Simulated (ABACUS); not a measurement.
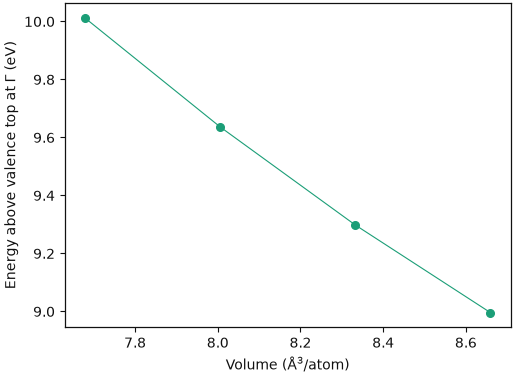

Lowest conduction level at Γ, counted from the valence-band top at Γ.

System: rocksalt LiF, space group Fm-3m (No. 225), 2 atoms in the primitive cell. The cell is scaled uniformly. Computed with ABACUS: M06-L, SG15 ONCV 1.2 PBE, no spin polarisation, no spin-orbit coupling, 7×7×7 k mesh, 1320 eV cutoff, Fermi-Dirac smearing of 0.05 eV.

Q: How does this level move from 7.68 Å³/atom to 8.66 Å³/atom?

A: Γ falls by 1.01 eV.

Q: What is the deformation potential dE/d ln V?

A: A straight line against ln V has a slope of −8.5 eV at Γ.

The values:
| volume | Γ (eV) |
| --- | --- |
| 7.68 Å³/atom | 10.01 |
| 8.01 Å³/atom | 9.64 |
| 8.33 Å³/atom | 9.30 |
| 8.66 Å³/atom | 9.00 |

The potentials were made for another functional.

Run times: 4 timed runs behind this (M06-L equation of state; inputs of 2 atoms) took 8.6 to 10 s of wall time each, on 4 MPI ranks of Intel Xeon Platinum 8488C (Sapphire Rapids). The hosts were shared, so the times are rough.
